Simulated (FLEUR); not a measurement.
## Energy of Na along an even scaling of the cell

System: Na (Im-3m, 1 atom in the cell).
Method: Kohn-Sham DFT of a periodic cell, PBE, all-electron, no spin polarisation (FLEUR MaX-R8.1 (later development tree)).

The 7 runs differ only in the geometry, by an even scaling of the cell at fixed fractional positions. The structure derives from an entry of the Crystallography Open Database.

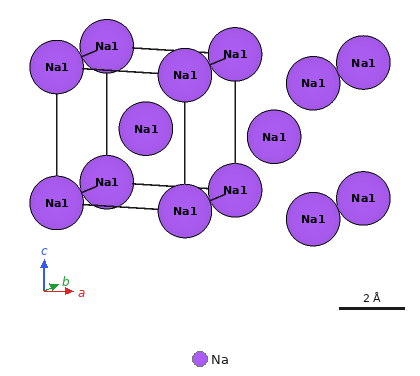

Figure 1. The structure of run 4 (spheres-only view of the cell 2 times as large as that of the calculation, set on its symmetry axes, repeated 2 × 1 × 1, seen slightly off an axis; atoms are numbered from 1 in the order of the input).

**Input of run 4**
```
<?xml version="1.0" encoding="UTF-8" standalone="no"?>
<fleurInput fleurInputVersion="0.39">
   <comment>
      Na                                                                                                  
   </comment>
   <calculationSetup>
      <cutoffs Kmax="3.8" Gmax="11.8" GmaxXC="11.8" numbands="0"/>
      <scfLoop itmax="60" minDistance="0.00001" maxIterBroyd="15" imix="Anderson" alpha="0.05" precondParam="0.0" spinf="2.0" sdNocoIR="T"/>
      <coreElectrons ctail="T" frcor="F" kcrel="0" coretail_lmax="0"/>
      <xcFunctional name="pbe" relativisticCorrections="F"/>
      <magnetism jspins="1"/>
      <soc l_soc="F" theta="0.0" phi="0.0" spav="F"/>
      <expertModes spex="0" secvar="F"/>
      <geometryOptimization l_f="T" forcealpha="1.0" forcemix="BFGS" epsdisp="0.0005" epsforce="0.0002"/>
      <ldaU l_linMix="F" mixParam="0.05" spinf="1.0"/>
   </calculationSetup>
   <cell>
      <bzIntegration valenceElectrons="9.0" mode="hist" fermiSmearingEnergy="0.00183747">
         <kPointListSelection listName="default-1"/>
         <!-- k-points included here -->
         <xi:include xmlns:xi="http://www.w3.org/2001/XInclude" href="kpts.xml"> </xi:include>
      </bzIntegration>
      <!-- symmetry operations included here -->
      <xi:include xmlns:xi="http://www.w3.org/2001/XInclude" href="sym.xml"> </xi:include>
      <bulkLattice scale="1.0">
         <bravaisMatrix>
            <row-1>   -4.0459036327686002     4.0459036327686002     4.0459036327686002</row-1>
            <row-2>    4.0459036327686002    -4.0459036327686002     4.0459036327686002</row-2>
            <row-3>    4.0459036327686002     4.0459036327686002    -4.0459036327686002</row-3>
         </bravaisMatrix>
      </bulkLattice>
   </cell>
   <atomSpecies>
      <species name="Sodium (Na)" element="Na" atomicNumber="11">
         <mtSphere radius="2.66" gridPoints="879" logIncrement="0.013"/>
         <atomicCutoffs lmax="11" lnonsphr="8"/>
         <electronConfig flipSpins="F">
            <coreConfig>(1s1/2)</coreConfig>
            <valenceConfig>(2s1/2) (2p1/2) (2p3/2) (3s1/2)</valenceConfig>
            <stateOccupation state="(3s1/2)" spinUp="0.500000" spinDown="0.500000"/>
         </electronConfig>
         <energyParameters s="3" p="2" d="3" f="4"/>
         <lo type="SCLO" l="0" n="2" eDeriv="0"/>
         <lo type="HELO" l="1" n="3" eDeriv="0"/>
         <lo type="HELO" l="1" n="3" eDeriv="1"/>
         <lo type="SCLO" l="2" n="3" eDeriv="2"/>
         <lo type="SCLO" l="3" n="4" eDeriv="2"/>
      </species>
   </atomSpecies>
   <atomGroups>
      <atomGroup species="Sodium (Na)">
         <relPos label="                   1">.0000000000 .0000000000 .0000000000</relPos>
         <force calculate="T" relaxXYZ="TTT"/>
      </atomGroup>
   </atomGroups>
   <output dos="F" band="F" slice="F">
      <checks vchk="F" cdinf="F"/>
      <bandDOS minEnergy="-.5*Htr" maxEnergy="0.5*Htr" sigma="0.015" storeEVData="T"/>
      <vacuumDOS vacdos="F" integ="F" star="F" nstars="0" locx1="0.0" locy1="0.0" locx2="0.0" locy2="0.0" nstm="0" tworkf="0.0"/>
      <unfoldingBand unfoldBand="F" supercellX="1" supercellY="1" supercellZ="1"/>
      <plotting iplot="0" polar="F">
         <plot TwoD="T" vec1="  1.0  0.0  0.0" vec2="  0.0  1.0  0.0" vec3="  0.0  0.0  1.0" zero="  0.0  0.0  0.0" file="plot"/>
      </plotting>
      <chargeDensitySlicing numkpt="0" minEigenval="0.0" maxEigenval="0.0" nnne="0" pallst="F"/>
      <specialOutput eonly="F"/>
      <moessbauerParams electricFieldGradient="T" isomerShift="T" coreHyperfine="T" valenceHyperfine="T"/>
      <magneticCircularDichroism mcd="F" energyLo="-10.0" energyUp="0.0"/>
   </output>
  <!-- We include the file relax.xml here to enable relaxations (see documentation) -->
  <xi:include xmlns:xi="http://www.w3.org/2001/XInclude" href="relax.xml"> <xi:fallback/> </xi:include>
</fleurInput>
```

Command:
```bash
inpgen -f crystal.txt -profile fastHighL; fleur_MPI
```

Lattice vectors (Å) and fractional positions of run 4:
```
  -2.141000    2.141000    2.141000
   2.141000   -2.141000    2.141000
   2.141000    2.141000   -2.141000
Na  0.000000  0.000000  0.000000
```

Run 2 has the same physical settings and fractional positions; its lattice vectors (Å) are:
```
  -2.112064    2.112064    2.112064
   2.112064   -2.112064    2.112064
   2.112064    2.112064   -2.112064
```

**Results, with one run withheld**

```csv
run,volume per atom (Å³),"free energy per atom, from the lowest run given (meV)"
1,36.901,0.00
2,37.686,?
3,38.471,1.45
4,39.256,3.21
5,40.041,5.58
6,40.827,8.50
7,41.612,11.92
```

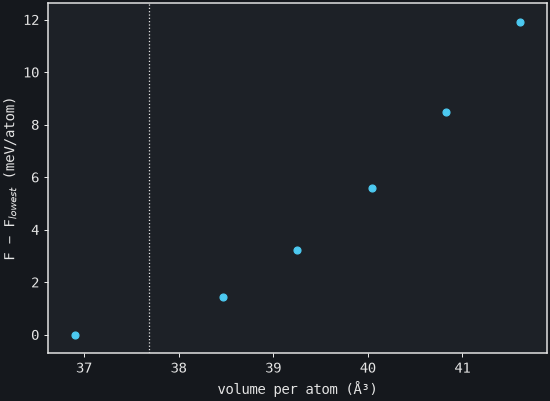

Figure 2. Free energy per atom of the runs given; the dotted line marks run 2.

What should run 2 give?

A cubic polynomial in V^(−2/3) (the Birch–Murnaghan form), fitted to the 6 runs given, misses them by under 0.01 meV per atom. With x = V^(−2/3) − 0.08627 Å⁻², it reads F = 3.784 − 1952.2 x + 2.5394e+05 x² − 5.6499e+05 x³ (meV per atom). At run 2 it gives 0.36 meV per atom, and the run itself gives 0.35. The fit has its minimum at 36.936 Å³ per atom, where V d²F/dV² gives 7.75 GPa: the bulk modulus at this level, since symmetry fixes the shape and the positions.

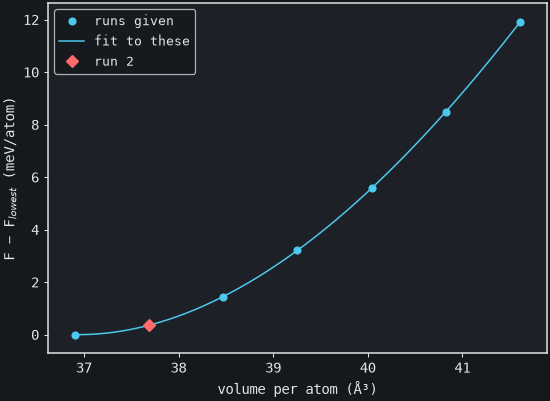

Figure 3. The fit and the withheld run.

**Output (run 2)**
```
Welcome to FLEUR        (www.flapw.de)
      MaX-Release 8.1          (www.max-centre.eu)

 ========== k-point set info ==========
 Selected k-point list: default-1
 k-point list type: mesh
 9 x 9 x 9
 Number of k points: 35

 ------------Calculation Setup---------------------------
 Number of MPI-tasks      :            1
 Number of PE/node        :            1
 Number of OMP-threads    :            1
 Most efficient MPI parallelization for:
           1           5           7          35
 Additional eigenvalue parallelization possible
 Number of basis functions:          277
 Approximate size of matrices (H+S) per k-point:         0.001 GB
 --------------------------------------------------------

 Iteration:     1   Distance:       0.64753930 me/bohr^3

 Iteration:     2   Distance:       0.61427462 me/bohr^3

 Iteration:     3   Distance:       0.21535042 me/bohr^3

 Iteration:     4   Distance:       0.03978471 me/bohr^3

 Iteration:     5   Distance:       0.02092214 me/bohr^3

 Iteration:     6   Distance:       0.00262467 me/bohr^3

 Iteration:     7   Distance:       0.00218197 me/bohr^3

 Iteration:     8   Distance:       0.00013121 me/bohr^3

 Iteration:     9   Distance:       0.00001016 me/bohr^3

 Iteration:    10   Distance:       0.00000770 me/bohr^3

 ********************************************************************
 Run finished successfully
 Stop message:
   all done
 ********************************************************************
```

Wall times: PBE equation of state (6 runs), 9.3 to 12 s each; PBE single point, 15 s. They ran on one thread of Arm Neoverse V1. Each time covers all that its run computed. The hosts were shared, so the times are rough.
